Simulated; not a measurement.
**Run report: GeH6Se, single-point calculation**

The run: single-point calculation of GeH6Se. Method and program: RKS wB97M-V/def2-TZVPPD.

The geometry: rigid move from PBE0-D4/def2-TZVP.

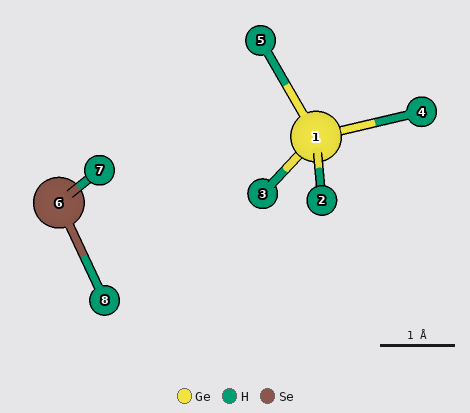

The input geometry (ball-and-stick view, seen at a tilt; atoms are numbered from 1 in the order of the input). Sticks mark near contacts. Bond lengths as drawn: Ge–H 1.53 to 1.54 Å and H–Se 1.47 Å.

## The input
```yaml
crystal:
  periodic: [false, false, false]
  atoms:
    - {symbol: Ge, position_ang: [-0.159340, 0.013185, -1.460604]}
    - {symbol: H, position_ang: [1.230064, -0.069794, -0.813887]}
    - {symbol: H, position_ang: [-0.997402, -1.201137, -1.043849]}
    - {symbol: H, position_ang: [0.002289, 0.016937, -2.989843]}
    - {symbol: H, position_ang: [-0.856942, 1.306549, -1.023247]}
    - {symbol: Se, position_ang: [-0.440109, -0.006436, 2.326755]}
    - {symbol: H, position_ang: [0.601904, 1.020393, 2.219428]}
    - {symbol: H, position_ang: [0.556042, -1.074354, 2.189476]}
basis:
  gaussian: {orbitals: "def2-TZVPPD.json"}
hamiltonian: {xc: {name: wB97M-V}}
```

Hardware: 4 threads of Intel Xeon @ 2.50GHz, 84 GiB of memory available, shared host.

Launch command:
```bash
dft run in.yaml --threads 4 --pin off --events-out ev --progress --plain --max-ram 9574MiB
```

## What the program printed
```
Functional definition: wB97M-V
  name "wB97M-V"
  cite "Mardirossian & Head-Gordon, J. Chem. Phys. 144, 214110 (2016) doi:10.1063/1.4952647"
  cite "Becke, J. Chem. Phys. 107, 8554 (1997) doi:10.1063/1.475007"
  cite "Vydrov & Van Voorhis, J. Chem. Phys. 133, 244103 (2010) doi:10.1063/1.3521275"
  # Of w^i u^j: cxij and so on, Table III.
  parameter omega = 0.3/bohr
  parameter cx = 0.15
  parameter cx01 = 1.007
  parameter cx10 = 0.259
  parameter css00 = 0.443
  parameter css04 = -1.437
  parameter css10 = -4.535
  parameter css20 = -3.390
  parameter css43 = 4.278
  parameter cos00 = 1.000
  parameter cos10 = 1.358
  parameter cos20 = 2.924
  parameter cos21 = -8.812
  parameter cos60 = -1.390
  parameter cos61 = 9.142
  parameter b = 6.0
  parameter c = 0.01
  gx(w, u) = 1 - cx + cx01*u + cx10*w
  gss(w, u) = css00 + css04*u^4 + css10*w + css20*w^2 + css43*w^4*u^3
  gos(w, u) = cos00 + cos10*w + (cos20 + cos21*u)*w^2 + (cos60 + cos61*u)*w^6
  exchange = spin_sum(e_x_unif_sr(omega)*gx(b97_w, b97_u_x)) + cx*exact_x_sr(omega) + exact_x_lr(omega)
  correlation = spin_sum(e_c_pw_mod_same_spin*gss(b97_w, b97_u_same))
      + integral(e_c_pw_mod_opposite_spin*gos(b97_w_opposite, b97_u_opposite)) + vv10(b, c)
1205 factors; their error is unknown
310 factors; integrals over basis functions are off by at most 3.8e-5 eV
mean field evaluation 1: about -121956.8410 eV, gradient 1.7e1 eV
mean field evaluation 2: about -121957.1615 eV, gradient 1.4e1 eV
mean field evaluation 4: about -121957.3072 eV, gradient 4.6e-1 eV
mean field evaluation 8: about -121957.6176 eV, gradient 2.8e-1 eV
mean field evaluation 16: about -121957.6177 eV, gradient 4.8e-5 eV
mean field -121957.61768434 eV, -4481.8597840570 hartree, gradient 4.8e-5 eV, S^2 0.000000; 0 other end points of the search recorded, 0 dependent functions left out
reference -121957.61775646 eV, -4481.8597867075 hartree; 36, 36 occupied and 177, 177 virtual orbitals, 1205 factors
Total energy: -121957.61775646 eV, -4481.8597867075 hartree
```

## Key numbers

```csv
quantity,value
outcome,converged
total energy,−121957.6178 eV
SCF solution under orbital rotations,stable
wall time,7.5 s (CPU time 28 s)
peak memory,0.64 GiB
```
